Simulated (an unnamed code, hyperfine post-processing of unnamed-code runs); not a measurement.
# Hyperfine shifts in LiFePO4 from spin-polarised DFT, part 2 of 2

How far does Fe shift the 7Li, 31P and 17O resonances of LiFePO4 at 298 K?

DFT, PBEsol+U, plane-wave PAW, default files, collinear spin, scalar-relativistic.

So far: The structure; All moments parallel.

### 3. One ion reversed at a time

Above the ordering point the moments are not free: their couplings set the Weiss constant, which scales every shift. Reversing one ion measures these couplings, and shows at once how much of each shift that ion sends.

Contents of input.yaml:

```yaml
crystal:
  lattice:
    - [5.700603, 0.0, 0.0]
    - [0.0, 5.8588640001, 0.0]
    - [0.0, 0.0, 8.0679330001]
  atoms:
    - { symbol: Fe, position: [0.5, 0.0, 0.5], spin: -3.5 }
    - { symbol: Fe, position: [0.0, 0.0, 0.0], spin: 3.5 }
    - { symbol: Fe, position: [0.0, 0.5, 0.0], spin: 3.5 }
    - { symbol: Fe, position: [0.5, 0.5, 0.5], spin: 3.5 }
    - { symbol: P, position: [0.0, 0.2499894001, 0.629780504] }
    - { symbol: P, position: [0.5, 0.7500105999, 0.129780504] }
    - { symbol: P, position: [0.0, 0.7500105999, 0.370219496] }
    - { symbol: P, position: [0.5, 0.2499894001, 0.870219496] }
    - { symbol: O, position: [0.2231927617, 0.2500123581, 0.5137070164] }
    - { symbol: O, position: [0.7231927617, 0.7499876419, 0.0137070164] }
    - { symbol: O, position: [0.7768072383, 0.2500123581, 0.5137070164] }
    - { symbol: O, position: [0.2768072383, 0.7499876419, 0.0137070164] }
    - { symbol: O, position: [0.7768072383, 0.7499876419, 0.4862929836] }
    - { symbol: O, position: [0.2768072383, 0.2500123581, 0.9862929836] }
    - { symbol: O, position: [0.2231927617, 0.7499876419, 0.4862929836] }
    - { symbol: O, position: [0.7231927617, 0.2500123581, 0.9862929836] }
    - { symbol: O, position: [0.0, 0.9698841904, 0.2622027715] }
    - { symbol: O, position: [0.5, 0.4699198957, 0.7622268291] }
    - { symbol: O, position: [0.0, 0.4699198957, 0.7377731709] }
    - { symbol: O, position: [0.5, 0.9698841904, 0.2377972285] }
    - { symbol: O, position: [0.0, 0.5300801043, 0.2622268291] }
    - { symbol: O, position: [0.5, 0.0301158096, 0.7622027715] }
    - { symbol: O, position: [0.0, 0.0301158096, 0.7377972285] }
    - { symbol: O, position: [0.5, 0.5300801043, 0.2377731709] }
    - { symbol: Li, position: [0.75, 0.2501782572, 0.25] }
    - { symbol: Li, position: [0.25, 0.7498217428, 0.75] }
    - { symbol: Li, position: [0.25, 0.2501782572, 0.25] }
    - { symbol: Li, position: [0.75, 0.7498217428, 0.75] }
magnetization:
  spin_polarized: true
kpoints:
  mp_grid: { grid: [4, 4, 3] }
scf:
  lower_state_search: "off"
  occupations: { method: fermi_dirac, width: 0.02 }
hamiltonian:
  xc: pbesol
  hubbard: [{ species: Fe, l: d, u_eff: 4 }]
output:
  efg:
    contact_densities: true
    quadrupole_moments_barn: { O: -0.02558, Li: -0.0401 }
  forces: false
```

On the command line:

```console
dft run input.yaml --threads 4 --pin off --max-ram 16384MiB --backend cpu --events-out ev --progress --plain --runs-dir out
```

The log of the run:

```text
[a pick of lines, long numbers rounded; other set-up, energy and force rows are left out]
[...]
atom   1  Fe V_zz =   -15.901413   η = 0.1102   by run symmetry: allowed
[...]
atom   2  Fe V_zz =   -15.821940   η = 0.1842   by run symmetry: allowed
[...]
atom   3  Fe V_zz =   -15.812328   η = 0.1783   by run symmetry: allowed
[...]
atom   4  Fe V_zz =   -15.937362   η = 0.1025   by run symmetry: allowed
[...]
atom   5  P  V_zz =    -0.730981   η = 0.9646   by run symmetry: allowed
[...]
atom   6  P  V_zz =    +0.720963   η = 0.9922   by run symmetry: allowed
[...]
atom   7  P  V_zz =    -0.730981   η = 0.9646   by run symmetry: allowed
[...]
atom   8  P  V_zz =    +0.720963   η = 0.9922   by run symmetry: allowed
[...]
atom   9  O  V_zz =   +10.868236   η = 0.2093   by run symmetry: allowed   C_q = -6.7222 MHz
[...]
atom  14  O  V_zz =   +10.841371   η = 0.2061   by run symmetry: allowed   C_q = -6.7056 MHz
[...]
atom  15  O  V_zz =   +10.868236   η = 0.2093   by run symmetry: allowed   C_q = -6.7222 MHz
[...]
atom  16  O  V_zz =   +10.841371   η = 0.2061   by run symmetry: allowed   C_q = -6.7056 MHz
[...]
atom  21  O  V_zz =   +10.788176   η = 0.1819   by run symmetry: allowed   C_q = -6.6727 MHz
[...]
atom  22  O  V_zz =   +10.780006   η = 0.1822   by run symmetry: allowed   C_q = -6.6677 MHz
[...]
atom  23  O  V_zz =   +10.782130   η = 0.1795   by run symmetry: allowed   C_q = -6.6690 MHz
[...]
atom  24  O  V_zz =   +10.777058   η = 0.1793   by run symmetry: allowed   C_q = -6.6658 MHz
[...]
atom  25  Li V_zz =    +0.228597   η = 0.0733   by run symmetry: allowed   C_q = -0.2217 MHz
[...]
atom  26  Li V_zz =    +0.228597   η = 0.0733   by run symmetry: allowed   C_q = -0.2217 MHz
[...]
atom  27  Li V_zz =    +0.228597   η = 0.0733   by run symmetry: allowed   C_q = -0.2217 MHz
[...]
atom  28  Li V_zz =    +0.228597   η = 0.0733   by run symmetry: allowed   C_q = -0.2217 MHz
[...]
Occupation matrices written to <dir>
```

The job ended after 80 s (4 threads of Arm Neoverse V1, shared host; peak memory 2 GiB).

The parallel state has -30550.4792 eV at zero smearing. Each flip reverses one ion with all its periodic images. It gives an energy and, by half the change of the contact field, the share of that set of ions in each shift at 298 K (ppm; atoms of one site can get unlike shares):

| atom reversed | energy (eV) | change (meV) | Li | P | O(1) | O(2) |
| --- | --- | --- | --- | --- | --- | --- |
| Fe1 | -30550.5064 | -27.1 | -61 | 2400 / 3180 | 478 / 14900 | -222 / -130 / 937 / 14700 |
| Fe3 | -30550.5064 | -27.1 | -61 | 2390 / 3190 | 477 / 14900 | -221 / -132 / 938 / 14700 |

In mean-field theory Θ = ΔE (S + 1) / (6 S k_B), as a plain mean over the flips, not weighted by how often each ion occurs: Θ = -79 K. Couplings between an ion and its own images are missing, but in this cell they lie beyond the nearest magnetic neighbours. Θ = 0 is used for the shifts.

### 4. Cost against result

Spin transfer to the ligands hangs on how far the functional delocalises the open shell, so other levels show how much the fields depend on it.

Contact fields (T) with all moments parallel; times on 4 threads of Arm Neoverse V1, shared host. Each level takes the cutoff that its files ask for.

| level | moment (μB) | time | Li | P | O(1) | O(2) |
| --- | --- | --- | --- | --- | --- | --- |
| PBEsol +U Fe 4 eV | 16.00 | 63 s | -0.0540 | 2.48 | 6.81 | 3.39 |
| r2SCAN | 16.00 | 1.9 min | -0.0931 | 1.99 | 8.40 | 4.14 |
| PBEsol +U Fe 3 eV | 16.00 | 52 s | -0.0609 | 2.50 | 7.14 | 3.55 |

### 5. From fields to shifts

The shift is δ = B · g μB (S + 1) / (3 k_B (T − Θ)) with g = 2; at 298 K and Θ = 0 K one tesla gives 4508 ppm. The anisotropy is a sum over point dipoles on the Fe ions, scaled alike; on atoms bound to Fe, spin in their own p shell adds an anisotropy that this leaves out.

| site | nucleus | δ_iso (ppm) | with the calculated Θ | reduced anisotropy (ppm) | asymmetry |
| --- | --- | --- | --- | --- | --- |
| Li | 7Li | -243 | -193 | 2860 | 0.66 |
| P | 31P | 11200 | 8840 | -805 | 0.86 |
| O(1) | 17O | 30700 | 24300 | -3060 | 0.29 |
| O(2) | 17O | 15300 | 12100 | 3190 | 0.08 |

The reduced anisotropy is δ_zz − δ_iso, with zz the principal value farthest from δ_iso. The Weiss constant adds its own doubt: exchange couplings from semilocal functionals with a U can miss even their sign, and a Θ lower by 100 K would lower every shift by 25 %.

7Li MAS at 4.7 T (77.8 MHz), 62.5 kHz, 298 K; contact and dipolar shift alone, no orbital or quadrupolar part; lines under 1.5 % of the strongest are left out. Lines of the NMR spectrum (strongest = 100):

| position (ppm) | label | intensity |
| --- | --- | --- |
| -3457.7 | Li -4 | 3.0 |
| -2654.1 | Li -3 | 14 |
| -1850.6 | Li -2 | 42 |
| -1047.0 | Li -1 | 100 |
| -243.4 | Li centre | 64 |
| 560.2 | Li +1 | 55 |
| 1363.8 | Li +2 | 45 |
| 2167.3 | Li +3 | 21 |
| 2970.9 | Li +4 | 6.0 |

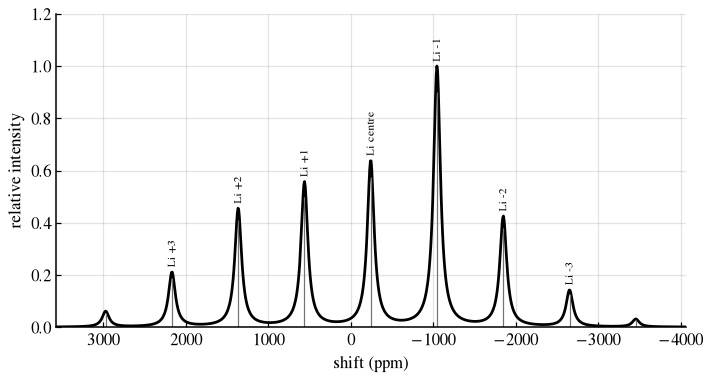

The NMR spectrum, broadened with Lorentzians of width 100 ppm; bars mark the lines.

31P MAS at 4.7 T (81.1 MHz), 62.5 kHz, 298 K; contact and dipolar shift alone, no orbital or quadrupolar part; lines under 1.5 % of the strongest are left out. NMR lines, with heights relative to the strongest:

| position (ppm) | label | intensity |
| --- | --- | --- |
| 9629.4 | P -2 | 1.7 |
| 10400.2 | P -1 | 9.4 |
| 11171.1 | P centre | 100 |
| 11941.9 | P +1 | 10 |

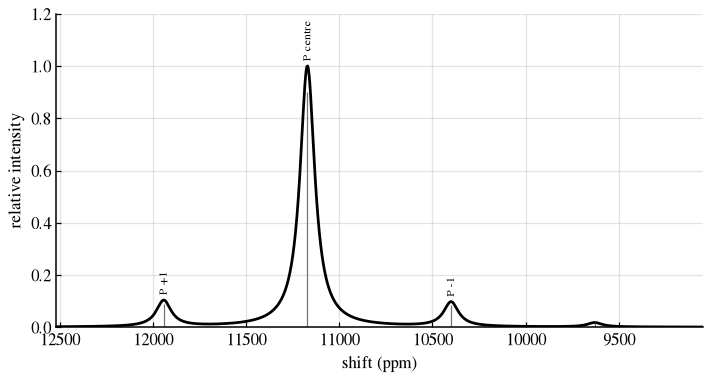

The NMR spectrum, broadened with Lorentzians of width 96 ppm; bars mark the lines.

### 6. What came out

```yaml
spin_of_fe: 2.00
weiss_constant_mean_field_rough_not_used: -79 K
7li_contact_shift_at_298_k_theta_0_k: -243 ppm
31p_contact_shift_at_298_k_theta_0_k: 11200 ppm
17o_contact_shift_at_298_k_theta_0_k: 30700, 15300 ppm
```

**Reading.** At 298 K the Fe moments shift 7Li on Li by -243 ppm, 31P on P by 11200 ppm, 17O on O(1) by 30700 ppm and 17O on O(2) by 15300 ppm, scaled with a pure Curie law. No measured Weiss constant is at hand, and the one from single flips is too rough to scale with, so the shifts are given for a pure Curie law; each 30 K of Θ would move them by about 10 %. The calculated Θ of -79 K would multiply them by 0.79. Over the levels shown that keep the moment, the field at Li runs from -0.0931 T (r2SCAN) to -0.0540 T (PBEsol +U Fe 4 eV). 1 further run of this session (trial settings, or flips that did not finish) is not shown. The shift of Li is negative: the spin density at the nucleus is opposite to the Fe moments, the mark of spin polarisation outweighing delocalisation. All this holds only well above the ordering temperature and the strongest exchange, neither of which is computed. The orbital (chemical) shift and the pseudocontact shift from g anisotropy are not included. The moment is taken as spin only; Fe in this state can carry an orbital part, which raises the real effective moment. For anions bound to the magnetic ion the point-dipole anisotropy lacks the spin in their own p orbitals, and their lines are broad and relax fast. The dipole sum is for a spherical crystallite; bulk susceptibility, which broadens real lines, and quadrupolar couplings are left out.

[Logs are printed without paths, hosts, clocks, repeated set-up lines and the standing remarks that a program may print on its own settings, such as how far it seeks lower states.]

[Hosts, paths, dates, database ids (printed as entryN), source tags and the programs' standing remarks are cut or masked in the printed files.]
